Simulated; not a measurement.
**In2O3 (R-3c): Y_In, q = +1**

Wanted: the geometry of Y_In at charge +1 in In2O3 (R-3c), and the states that it brings. We take a cell of 80 host atoms with 1 In taken out and 1 Y put in.

Program: an electronic-structure code. Level of theory: plane-wave PAW DFT, r2SCAN; relaxation and single points of a defect supercell at fixed charge in a uniform background. Results are calculated unless marked as measured.

## Step 1: Set-up

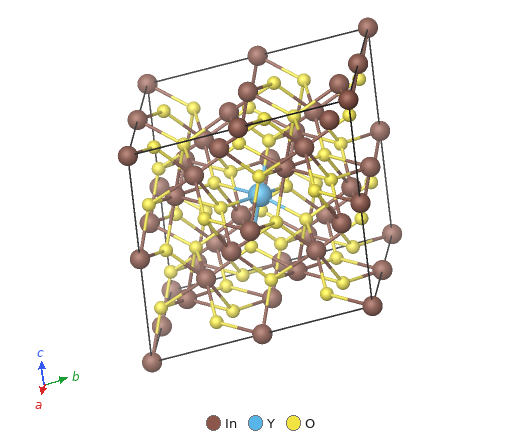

Start, viewed slightly off an axis; indium brown, yttrium blue, oxygen yellow. Bonds to atoms that aren't drawn are left out. Some periodic images of atoms are drawn too.

The cell holds 80 atoms: 31 In, 1 Y and 48 O. Cell: a = 11.607 Å, b = 11.607 Å, c = 11.607 Å, α = 56.7°, β = 56.7°, γ = 56.7°. It derives from In2O3 (space group R-3c). Nearest the centre at fractional (0.429, 0.429, 0.429): Y2 at 0.00 Å, O50 at 2.13 Å, O28 at 2.13 Å, O19 at 2.13 Å, O27 at 2.26 Å, O16 at 2.26 Å, O45 at 2.26 Å, In1 at 3.12 Å. The cell carries charge +1.

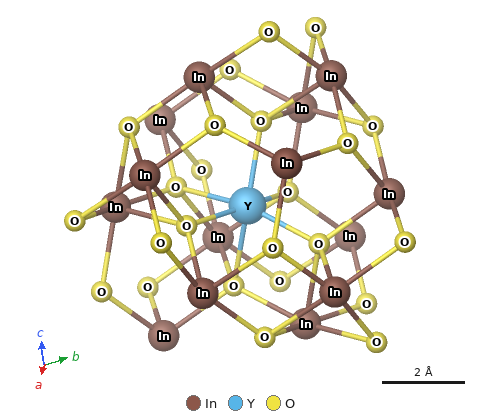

The atoms within 5 Å of the centre.

Structure file:

```xyz
80
Lattice="5.5087 3.1804 9.7090 -5.5087 3.1804 9.7090 0.0000 -6.3609 9.7090" Properties=species:S:1:pos:R:3 pbc="T T T"
In    0.0000    0.0000    9.3634
Y     0.0000    0.0000   12.4819
In    0.0000    0.0000    5.2001
In    0.0000    0.0000    2.0816
O    -1.9374   -0.1753    6.0681
O     0.8169    1.7655    6.0681
O     1.1205   -1.5902    6.0681
O     1.9374    0.1753    8.4954
O    -1.1205    1.5902    8.4954
O    -0.8169   -1.7655    8.4954
In    0.0000   -3.1804   14.2179
In    0.0000   -3.1804   17.3364
In    0.0000   -3.1804   10.0546
In    0.0000   -3.1804    6.9361
O    -1.9374   -3.3557   10.9226
O     0.8169   -1.4149   10.9226
O     1.1205   -4.7707   10.9226
O     1.9374   -3.0052   13.3499
O    -1.1205   -1.5902   13.3499
O    -0.8169   -4.9460   13.3499
In   -2.7543    1.5902   14.2179
In   -2.7543    1.5902   17.3364
In   -2.7543    1.5902   10.0546
In   -2.7543    1.5902    6.9361
O    -4.6918    1.4149   10.9226
O    -1.9374    3.3557   10.9226
O    -1.6338    0.0000   10.9226
O    -0.8169    1.7655   13.3499
O    -3.8749    3.1804   13.3499
O    -3.5713   -0.1753   13.3499
In   -2.7543   -1.5902   19.0724
In   -2.7543   -1.5902   22.1909
In   -2.7543   -1.5902   14.9091
In   -2.7543   -1.5902   11.7906
O    -4.6918   -1.7655   15.7771
O    -1.9374    0.1753   15.7771
O    -1.6338   -3.1804   15.7771
O    -0.8169   -1.4149   18.2044
O    -3.8749    0.0000   18.2044
O    -3.5713   -3.3557   18.2044
In    2.7543    1.5902   14.2179
In    2.7543    1.5902   17.3364
In    2.7543    1.5902   10.0546
In    2.7543    1.5902    6.9361
O     0.8169    1.4149   10.9226
O     3.5713    3.3557   10.9226
O     3.8749    0.0000   10.9226
O     4.6918    1.7655   13.3499
O     1.6338    3.1804   13.3499
O     1.9374   -0.1753   13.3499
In    2.7543   -1.5902   19.0724
In    2.7543   -1.5902   22.1909
In    2.7543   -1.5902   14.9091
In    2.7543   -1.5902   11.7906
O     0.8169   -1.7655   15.7771
O     3.5713    0.1753   15.7771
O     3.8749   -3.1804   15.7771
O     4.6918   -1.4149   18.2044
O     1.6338    0.0000   18.2044
O     1.9374   -3.3557   18.2044
In    0.0000    3.1804   19.0724
In    0.0000    3.1804   22.1909
In    0.0000    3.1804   14.9091
In    0.0000    3.1804   11.7906
O    -1.9374    3.0052   15.7771
O     0.8169    4.9460   15.7771
O     1.1205    1.5902   15.7771
O     1.9374    3.3557   18.2044
O    -1.1205    4.7707   18.2044
O    -0.8169    1.4149   18.2044
In    0.0000    0.0000   23.9269
In    0.0000    0.0000   27.0454
In    0.0000    0.0000   19.7636
In    0.0000    0.0000   16.6451
O    -1.9374   -0.1753   20.6316
O     0.8169    1.7655   20.6316
O     1.1205   -1.5902   20.6316
O     1.9374    0.1753   23.0589
O    -1.1205    1.5902   23.0589
O    -0.8169   -1.7655   23.0589
```

The host's dielectric constants go in as inputs: (5.22, 5.22, 4.98) for the electrons alone, (12.14, 12.14, 15.15) with the ions, computed on the host (DFPT, PBEsol, on the r2SCAN cell), and a cell off the functional's own equilibrium shifts the ionic part.

The cell's shortest repeat is 11.0 Å.

The total moment is held at 1 μB.

## Step 2: Relaxing the atoms, r2SCAN

Random displacements of about 0.05 Å break the site symmetry at the start, so that the relaxation can reach a distorted minimum if there is one. Forces are taken at one point at (¼, ¼, ¼). The cell holds 1 electron fewer than the neutral one, with a uniform background that keeps it neutral on the whole. The electron count is odd, so at least one spin is unpaired; this run locks the moment at 1 μB.

Input file qp1_M1.relax/input.yaml:

```yaml
crystal:
  lattice:
    - [2.75434774, 1.59022343, 4.85449674]
    - [-2.75434774, 1.59022343, 4.85449674]
    - [0.0, -3.1804468, 4.85449676]
  atoms:
    - { symbol: In, position: [0.64293421, 0.64293421, 0.64293421] }
    - { symbol: In, position: [0.85706579, 0.85706579, 0.85706579] }
    - { symbol: In, position: [0.35706579, 0.35706579, 0.35706579] }
    - { symbol: In, position: [0.14293421, 0.14293421, 0.14293421] }
    - { symbol: O, position: [0.04658888, 0.75, 0.45341112] }
    - { symbol: O, position: [0.75, 0.45341112, 0.04658888] }
    - { symbol: O, position: [0.45341112, 0.04658888, 0.75] }
    - { symbol: O, position: [0.95341112, 0.25, 0.54658888] }
    - { symbol: O, position: [0.54658888, 0.95341112, 0.25] }
    - { symbol: O, position: [0.25, 0.54658888, 0.95341112] }
  supercell: [2, 2, 2]
  defects: [{ substitution: { at: 1, symbol: "Y" } }]
total_charge: 1
basis:
  ecutwfc: 500
  xc_grid: 2
hamiltonian:
  xc: r2scan
  pseudopotentials: { kind: paw, paw: { folder: soft_1 } }
kpoints:
  mp_grid: { grid: [1, 1, 1], shift: [0.25, 0.25, 0.25] }
magnetization:
  spin_polarized: true
  initial_magnetization: 1
  spin_locking: { lock_magnetization: hard }
scf:
  occupations: { method: fixed }
  max_iter: 60
output:
  forces: true
  charged_corrections:
    epsilon: [5.22, 5.22, 4.98]
    static_epsilon: [12.14, 12.14, 15.15]
relax:
  f_tol: 0.02
  max_steps: 80
  random_displacement: { amplitude: 0.05, seed: 3824 }
checkpoint:
  write: "../qp1_M1.relax.run"
  compress: false
  write_wavefunctions: true
  write_every: 100000
```

On the command line:

```bash
$ dft run input.yaml --threads 4 --pin off --max-ram 15073MiB --backend cpu --events-out ev --progress --plain --runs-dir out
```

Numbers of over 12 decimals in the logs are rounded to 6 here.

The program printed:

```text
[... repeated set-up lines and file paths are left out, and long positions are rounded to six places ...]
Warning: This run holds its total moment fixed (magnetization.spin_locking.lock_magnetization: hard) and mixes its density by anderson or broyden (scf.mixing.algorithm, typed or taken by auto). [...]
Engine: dft, aarch64-unknown-linux-gnu
Pseudopotentials: kind: paw
Pseudopotential: In, paw, valence charge 13, recommended cutoff 500 eV (meta_gga), soft_1/In.paw
Pseudopotential: Y, paw, valence charge 11, recommended cutoff 500 eV (meta_gga), soft_1/Y.paw
Pseudopotential: O, paw, valence charge 6, recommended cutoff 500 eV (meta_gga), soft_1/O.paw
Functional definition: r2SCAN
  parameter k0 = 0.174
  parameter k1 = 0.065
  parameter a1 = 4.9479
  exchange = r2scan_x(k0 = k0, k1 = k1, a1 = a1)
  correlation = r2scan_c
Crystal: 80 atoms, lattice volume = 1020.616 Å³
Basis set: ecut = 500 eV, 25859 PW (Γ), exchange–correlation on 180×180×180 points (8 copies of the dense FFT grid, shifted against one another)
Bands: 431, of which v1, the nominal top of the filled ones, is band 351 counted from 1 (350 counted from 0)
Symmetry: 1 space group operations
k-points: 1
Non-local potential: In, projectors of the file, l = 0: 2, l = 1: 2, l = 2: 2, l = 3: 1
Non-local potential: Y, projectors of the file, l = 0: 3, l = 1: 2, l = 2: 2, l = 3: 1
Non-local potential: O, projectors of the file, l = 0: 2, l = 1: 2, l = 2: 1
PAW form: soft (Blöchl's): semilocal exchange-correlation on the pseudo side does not see the compensation charge
PAW frozen core: In, regenerated for the run's functional (the file was generated under x = pbe(κ = 0.804, μ = 0.219515), c = pbe(β = 0.066725))
PAW frozen core: Y, regenerated for the run's functional (the file was generated under x = pbe(κ = 0.804, μ = 0.219515), c = pbe(β = 0.066725))
PAW frozen core: O, regenerated for the run's functional (the file was generated under x = pbe(κ = 0.804, μ = 0.219515), c = pbe(β = 0.066725))
PAW one-centre angular grid: In, 590 points (default); XC on 160 Gauss nodes
PAW one-centre angular grid: Y, 590 points (default); XC on 160 Gauss nodes
PAW one-centre angular grid: O, 302 points (default); XC on 160 Gauss nodes
Initial density: superposition of atomic densities (chi_scale 0.1, normalization cell, long waves kept (reshape's long-wave potential 0.08 eV rms))
Starting moments: Σ|m| = 1 μB on 80 of 80 sites
Initial wavefunctions: pseudopotential atomic-orbital guess
Functional: x = r2scan, c = r2scan; τ floored in thin density (d = 2e-4 eV/Å³)
SCF iter   1: F=—  HF=-205160.564524 eV  |F-HF|=—  |Δ(HF+E_count)|=         —  Δρ=3.83e-2 (↑3.77e-2 ↓3.83e-2)  dr2=4.71e1  dr2_τ=9.88e-1  dr2_m=7.60e-2  M=1.000 μB ∫|m|=1.063 μB  β_m=1.20  ethr=3.10e-3  ⟨swp⟩=4.0  Hψ=2484  notcnv=0  defer=156
preconditioner: auto → Resta (q_TF=auto, 2.563 Å⁻¹)  ε∞=4.0  [insulator: Δε(μ)=0.011 eV  Ē_g=17.647 eV  n_scr=294 (ndim 8)  ℏωp=30.7 eV  f_vac=0.000  ε∞_Penn≈4.0]
spin=Collinear: Resta preconditioning applied to the charge; magnetization (m = ρ↑ − ρ↓) channel mixes plain (no charge-response kernel on spin).
SCF iter   2: F=—  HF=-205155.796764 eV  |F-HF|=—  |Δ(HF+E_count)|=    4.77e0  Δρ=2.65e-2 (↑2.65e-2 ↓2.64e-2)  dr2=2.23e1  dr2_τ=1.23e-1  dr2_m=1.35e-2  M=1.000 μB ∫|m|=1.189 μB  β_m=1.20  ethr=3.10e-3  ⟨swp⟩=3.0  Hψ=1640  notcnv=0  defer=152  κ⁻¹=1.0e0(r=1)
SCF iter   3: F=—  HF=-205152.922016 eV  |F-HF|=—  |Δ(HF+E_count)|=    2.87e0  Δρ=1.05e-2 (↑9.99e-3 ↓1.05e-2)  dr2=2.87e0  dr2_τ=3.87e-2  dr2_m=2.64e-2  M=1.000 μB ∫|m|=1.264 μB  β_m=1.20  ethr=3.10e-3  ⟨swp⟩=2.5  Hψ=1373  notcnv=0  defer=157  κ⁻¹=9.5e-2(r=2)
SCF iter   4: F=—  HF=-205152.642817 eV  |F-HF|=—  |Δ(HF+E_count)|=   2.79e-1  Δρ=6.88e-3 (↑4.93e-3 ↓6.88e-3)  dr2=9.03e-1  dr2_τ=1.93e-2  dr2_m=5.74e-2  M=1.000 μB ∫|m|=1.259 μB  β_m=1.20  ethr=4.10e-4  ⟨swp⟩=3.0  Hψ=1641  notcnv=0  defer=157  κ⁻¹=3.9e-2(r=3)
SCF iter   5: F=—  HF=-205152.651423 eV  |F-HF|=—  |Δ(HF+E_count)|=   8.61e-3  Δρ=4.22e-3 (↑3.69e-3 ↓4.22e-3)  dr2=3.76e-1  dr2_τ=7.32e-3  dr2_m=8.59e-3  M=1.000 μB ∫|m|=1.244 μB  β_m=1.20  ethr=1.29e-4  ⟨swp⟩=2.0  Hψ=1029  notcnv=0  defer=157  κ⁻¹=1.4e-2(r=4)
SCF iter   6: F=—  HF=-205152.701614 eV  |F-HF|=—  |Δ(HF+E_count)|=   5.02e-2  Δρ=3.02e-3 (↑2.14e-3 ↓3.02e-3)  dr2=1.78e-1  dr2_τ=3.86e-3  dr2_m=1.73e-2  M=1.000 μB ∫|m|=1.249 μB  β_m=1.20  ethr=5.36e-5  ⟨swp⟩=2.0  Hψ=1336  notcnv=0  defer=157  κ⁻¹=5.5e-3(r=5)
SCF iter   7: F=—  HF=-205152.724909 eV  |F-HF|=—  |Δ(HF+E_count)|=   2.33e-2  Δρ=1.63e-3 (↑1.40e-3 ↓1.63e-3)  dr2=6.37e-2  dr2_τ=9.48e-4  dr2_m=1.94e-3  M=1.000 μB ∫|m|=1.232 μB  β_m=1.20  ethr=2.54e-5  ⟨swp⟩=2.0  Hψ=1328  notcnv=0  defer=157  κ⁻¹=1.8e-3(r=6)
SCF iter   8: F=—  HF=-205152.743117 eV  |F-HF|=—  |Δ(HF+E_count)|=   1.82e-2  Δρ=7.51e-4 (↑7.51e-4 ↓7.50e-4)  dr2=1.74e-2  dr2_τ=2.43e-4  dr2_m=4.24e-4  M=1.000 μB ∫|m|=1.235 μB  β_m=1.20  ethr=9.08e-6  ⟨swp⟩=2.0  Hψ=1347  notcnv=0  defer=157  κ⁻¹=7.5e-4(r=7)
SCF iter   9: F=—  HF=-205152.747864 eV  |F-HF|=—  |Δ(HF+E_count)|=   4.75e-3  Δρ=5.44e-4 (↑3.94e-4 ↓5.44e-4)  dr2=6.05e-3  dr2_τ=1.07e-4  dr2_m=4.82e-4  M=1.000 μB ∫|m|=1.231 μB  β_m=1.20  ethr=2.49e-6  ⟨swp⟩=2.5  Hψ=1372  notcnv=0  defer=157  κ⁻¹=1.8e-4(r=8)
SCF iter  10: F=—  HF=-205152.749597 eV  |F-HF|=—  |Δ(HF+E_count)|=   1.73e-3  Δρ=4.32e-4 (↑2.35e-4 ↓4.32e-4)  dr2=3.46e-3  dr2_τ=6.28e-5  dr2_m=3.31e-4  M=1.000 μB ∫|m|=1.230 μB  β_m=1.20  ethr=8.64e-7  ⟨swp⟩=2.0  Hψ=1490  notcnv=0  defer=156  κ⁻¹=9.5e-5(r=8)
SCF iter  11: F=—  HF=-205152.749482 eV  |F-HF|=—  |Δ(HF+E_count)|=   1.15e-4  Δρ=2.49e-4 (↑1.33e-4 ↓2.49e-4)  dr2=1.01e-3  dr2_τ=2.08e-5  dr2_m=1.13e-4  M=1.000 μB ∫|m|=1.230 μB  β_m=1.20  ethr=4.94e-7  ⟨swp⟩=2.0  Hψ=1093  notcnv=0  defer=157  κ⁻¹=1.7e-4(r=8)
SCF iter  12: F=—  HF=-205152.749566 eV  |F-HF|=—  |Δ(HF+E_count)|=   8.37e-5  Δρ=2.05e-4 (↑7.72e-5 ↓2.05e-4)  dr2=7.04e-4  dr2_τ=1.26e-5  dr2_m=8.19e-5  M=1.000 μB ∫|m|=1.230 μB  β_m=1.20  ethr=1.44e-7  ⟨swp⟩=2.0  Hψ=1343  notcnv=0  defer=157  κ⁻¹=2.4e-4(r=8)
SCF iter  13: F=—  HF=-205152.749610 eV  |F-HF|=—  |Δ(HF+E_count)|=   4.41e-5  Δρ=6.40e-5 (↑5.29e-5 ↓6.40e-5)  dr2=9.68e-5  dr2_τ=1.75e-6  dr2_m=6.98e-6  M=1.000 μB ∫|m|=1.230 μB  β_m=1.20  ethr=1.00e-7  ⟨swp⟩=2.0  Hψ=1331  notcnv=0  defer=157  κ⁻¹=1.5e-4(r=8)
SCF iter  14: F=—  HF=-205152.749649 eV  |F-HF|=—  |Δ(HF+E_count)|=   3.95e-5  Δρ=4.26e-5 (↑2.28e-5 ↓4.26e-5)  dr2=3.48e-5  dr2_τ=6.27e-7  dr2_m=3.29e-6  M=1.000 μB ∫|m|=1.230 μB  β_m=1.20  ethr=1.38e-8  ⟨swp⟩=2.0  Hψ=1412  notcnv=0  defer=157  κ⁻¹=1.7e-4(r=8)
[...]
SCF iter   6: F=—  HF=-205154.204152 eV  |F-HF|=—  |Δ(HF+E_count)|=   8.13e-7  Δρ=7.10e-6 (↑6.24e-6 ↓7.10e-6)  dr2=1.24e-6  dr2_τ=2.28e-8  dr2_m=5.07e-8  M=1.000 μB ∫|m|=1.230 μB  β_m=1.20  ethr=1.91e-9  ⟨swp⟩=2.0  Hψ=1365  notcnv=0  defer=146  κ⁻¹=1.4e-3(r=5)
SCF iter   7: F=—  HF=-205154.204153 eV  |F-HF|=—  |Δ(HF+E_count)|=   4.35e-7  Δρ=5.00e-6 (↑3.58e-6 ↓5.00e-6)  dr2=7.03e-7  dr2_τ=8.21e-9  dr2_m=2.84e-8  M=1.000 μB ∫|m|=1.230 μB  β_m=1.20  ethr=1.76e-10  ⟨swp⟩=2.5  Hψ=1414  notcnv=0  defer=146  κ⁻¹=4.3e-4(r=6)
SCF iter   8: F=—  HF=-205154.204153 eV  |F-HF|=—  |Δ(HF+E_count)|=   1.55e-7  Δρ=3.31e-6 (↑2.43e-6 ↓3.31e-6)  dr2=3.49e-7  dr2_τ=3.03e-9  dr2_m=1.24e-8  M=1.000 μB ∫|m|=1.230 μB  β_m=1.20  ethr=1.00e-10  ⟨swp⟩=2.0  Hψ=1371  notcnv=0  defer=146  κ⁻¹=8.7e-5(r=7)
SCF iter   9: F=—  HF=-205154.204153 eV  |F-HF|=—  |Δ(HF+E_count)|=   3.60e-8  Δρ=2.80e-6 (↑1.37e-6 ↓2.80e-6)  dr2=1.78e-7  dr2_τ=2.20e-9  dr2_m=1.50e-8  M=1.000 μB ∫|m|=1.230 μB  β_m=1.20  ethr=4.98e-11  ⟨swp⟩=2.0  Hψ=1078  notcnv=0  defer=146  κ⁻¹=5.5e-5(r=8)
SCF iter  10: F=—  HF=-205154.204153 eV  |F-HF|=—  |Δ(HF+E_count)|=   8.38e-9  Δρ=1.61e-6 (↑8.63e-7 ↓1.61e-6)  dr2=4.33e-8  dr2_τ=8.90e-10  dr2_m=5.52e-9  M=1.000 μB ∫|m|=1.230 μB  β_m=1.20  ethr=1.43e-11  ⟨swp⟩=3.0  Hψ=2158  notcnv=0  κ⁻¹=8.8e-5(r=8)
SCF iter  11: F=—  HF=-205154.204153 eV  |F-HF|=—  |Δ(HF+E_count)|=   3.67e-9  Δρ=1.16e-6 (↑4.32e-7 ↓1.16e-6)  dr2=1.75e-8  dr2_τ=3.88e-10  dr2_m=2.71e-9  M=1.000 μB ∫|m|=1.230 μB  β_m=1.20  ethr=6.18e-12  ⟨swp⟩=2.5  Hψ=1572  notcnv=0  κ⁻¹=1.1e-4(r=8)
SCF iter  12: F=-205154.204153 eV  HF=-205154.204153 eV  |F-HF|=3.35e-9  |Δ(HF+E_count)|=   3.96e-9  Δρ=4.03e-7 (↑3.25e-7 ↓4.03e-7)  dr2=2.91e-9  dr2_τ=5.15e-11  dr2_m=9.96e-11  M=1.000 μB ∫|m|=1.230 μB  ethr=2.50e-12  ⟨swp⟩=2.0  Hψ=1569  notcnv=0
SCF 6 converged in 12 iterations: F = -205154.204153 eV  dr2 = 2.91e-9
relax step   6: F+E_penalty+E_count = -205154.20415279 eV  Δ(F+E_penalty+E_count) = -8.282e-5 eV  max|allowed force component| = 4.390e-3 eV/Å  Δτ_max = 0.0011 Å  (12 SCF iters, accepted)
NSCF: frozen V_eff on 1 k-points
the band table was solved once a step of the walk had ended and its energy, with any forces and stress, was formed, with the checks that follow a solve (3361 applications of the Hamiltonian). They found nothing against the state; [...]
iter 1 solved again at ethr=1.00e-12 eV; its pass at ethr=3.10e-3 eV (dr2=3.07e-9 eV) is discarded
SCF iter   1: F=—  HF=-205154.204153 eV  |F-HF|=—  |Δ(HF+E_count)|=         —  Δρ=4.04e-7 (↑3.25e-7 ↓4.04e-7)  dr2=2.92e-9  dr2_τ=5.16e-11  dr2_m=1.01e-10  M=1.000 μB ∫|m|=1.230 μB  β_m=1.20  ethr=1.00e-12  ⟨swp⟩=2.0  Hψ=3087  notcnv=0
SCF iter   2: F=-205154.204153 eV  HF=-205154.204153 eV  |F-HF|=1.63e-9  |Δ(HF+E_count)|=   1.89e-9  Δρ=3.45e-7 (↑2.63e-7 ↓3.45e-7)  dr2=2.02e-9  dr2_τ=2.79e-11  dr2_m=4.78e-11  M=1.000 μB ∫|m|=1.230 μB  ethr=1.00e-12  ⟨swp⟩=1.0  Hψ=870  notcnv=0
SCF 7 converged in 2 iterations: F = -205154.204153 eV  dr2 = 2.02e-9
NSCF: frozen V_eff on 1 k-points
the band table was solved once a step of the walk had ended and its energy, with any forces and stress, was formed, with the checks that follow a solve (2385 applications of the Hamiltonian). They found nothing against the state; [...]
SCF converged after 2 iterations
Stability not checked: this state was not tested for a lower state beside it, because the mixer in use, unlike msr1, does not test its closes by its own steps (another_mixer; see scf.mixing.algorithm and scf.lower_state_search)
Magnetization: 1.0000 μB (351.0000 up, 350.0000 down)
Absolute magnetization: 1.2346 μB (∫|ρ↑−ρ↓|, with the PAW one-centre terms)
Spin contamination: 0.0009 ħ² per cell (⟨S²⟩ above its minimum at these occupations)
Per-site moments (μB) at R_I (Å): [(0.00157728, 0.876397), (0.00017791, 0.903143), (0.00115502, 0.877702), [... 77 left out ...]
Free energy (F): -205154.204153 eV
Harris-Foulkes:  -205154.204153 eV  (|F-HF|=1.63e-9)
Internal energy: -205154.204153 eV  (E = F + TS)
E sigma→0 (E₀):  -205154.204153 eV
Fermi energy:    8.483037 (↑ 8.446335, ↓ 8.483037) eV
--- Per-component energies (eV) ---
  E_band       = -290.350436
  E_kinetic    = 15294.922856
  E_local      = -44798.216820  (includes V_loc(G=0)·N_el)
  E_nonlocal   = 12754.094555
  E_hartree    = 17620.550011
  E_xc         = -7600.071925
  E_vxc        = -7976.269597  (∫ρ·V_xc dr)
  E_paw        = -142208.059472  (= ΣΔE_a)
  E_vpaw       = -11317.908732  (= ΣTr[D̂ρ^β])
  E_aug_tail   = 0.009697  (compensation charges beyond the density's cutoff)
  E_vtau       = 511.917594  (kinetic-family band-sum trace: ∫τ·v_τ [+ j·A + Jᵃ·Aᵃ] dr)
  E_ewald      = -56245.677966
  E_core_change = 28.244910  (= ΣΔE_core)
  E_smearing   = -0.000000  (= −TS)
  E_closure    = -0.000000  (closes the sum)
  E_deformation_potential = 17.795345  (in the stress; not in F)
  Σ components = -205154.204153   (vs F -205154.204153, Δ=0.00e0)
--- Forces (eV/Å), atoms counted from 1 ---
  atom   1  In     0.00055702     0.00198745     0.00387956
  atom   2  Y     -0.00215069    -0.00130409     0.00389484
  [... 13 atoms left out ...]
  atom  16  O      0.00005105    -0.00216517    -0.00223712
  [... 2 atoms left out ...]
  atom  19  O      0.00143433     0.00246960    -0.00153383
  [... 7 atoms left out ...]
  atom  27  O     -0.00014887     0.00163639     0.00036666
  atom  28  O      0.00070902     0.00022277    -0.00179183
  [... 5 atoms left out ...]
  atom  34  In    -0.00046165    -0.00075521    -0.00113309
  [... 10 atoms left out ...]
  atom  45  O      0.00065074     0.00119564    -0.00102098
  [... 4 atoms left out ...]
  atom  50  O      0.00154762     0.00050862    -0.00005798
  [... 13 atoms left out ...]
  atom  64  In    -0.00003059     0.00080134    -0.00278937
  [... 16 atoms left out ...]
  max |Σ_I F_I| component: 7.58e-4 eV/Å
--- Charged-cell corrections in eV (Makov–Payne, q = +1.000 e, ε = [12.140, 12.140, 15.150]) ---
  F (periodic)     = -205154.204153  (uncorrected; the corrections below are reported, never added to it)
  E_corr1          = +0.158000  (monopole, q²α_M/2ε̄L, of the cell on which ε is isotropic)
  F Makov-Payne    = -205154.046153  (F + E_corr1; no measured alignment; for a localised charge, not one spread in a band: unchecked)
  no potential alignment in this run, which stands beside a crystal: run the host's input off dft write-host-input, and read the two finished runs by dft place-levels (neither reads a slab, a wire or a sheet, whose cell leaves a vacuum)
--- Band table (eV) ---
  k-point 0 ↑: bands = ["-32.1001", "-12.0903", "-12.0834", "-11.9785", [... 423 left out ...] "19.5872", "19.6388", "19.6675", "19.8074"]
  k-point 0 ↓: bands = ["-32.0999", "-12.0821", "-12.0779", "-11.9738", [... 423 left out ...] "19.5951", "19.6510", "19.6757", "19.8155"]
--- Relaxed structure (6 steps of the walk, 6 accepted, 0 SCFs on fresh bases) ---
  F+E_penalty+E_count = -205154.20415279 eV   max|allowed force component| = 4.390e-3 eV/Å
  atoms:
    - { symbol: In, position: [0.320226, 0.321232, 0.321654] }
    - { symbol: Y, position: [0.429761, 0.430982, 0.431171] }
    [... 13 atoms left out ...]
    - { symbol: O, position: [0.375659, 0.223038, 0.523911] }
    [... 2 atoms left out ...]
    - { symbol: O, position: [0.265093, 0.477024, 0.634436] }
    [... 7 atoms left out ...]
    - { symbol: O, position: [0.222489, 0.523102, 0.376919] }
    - { symbol: O, position: [0.476940, 0.633299, 0.267058] }
    [... 5 atoms left out ...]
    - { symbol: In, position: [0.067329, 0.571728, 0.573602] }
    [... 10 atoms left out ...]
    - { symbol: O, position: [0.522506, 0.376527, 0.223864] }
    [... 4 atoms left out ...]
    - { symbol: O, position: [0.632600, 0.266239, 0.477764] }
    [... 13 atoms left out ...]
    - { symbol: In, position: [0.571341, 0.573412, 0.069015] }
    [... 16 atoms left out ...]
```

Elapsed: 20 min, on 4 threads of Arm Neoverse V1, shared host; peak memory 6.7 GiB.

[end of part 1 of 2]

[Logs are printed without paths, hosts, clocks, repeated set-up lines and the standing remarks that a program may print on its own settings, such as how far it seeks lower states.]

[Hosts, paths, dates, database ids (printed as entryN), source tags and the programs' standing remarks are cut or masked in the printed files.]

[A defect's name tells the site on which it was built; relaxed atoms can leave that site.]

[For some hosts the program warned that the k-mesh of the response run may be too coarse for force constants and the static dielectric constant; such warnings are not shown here.]
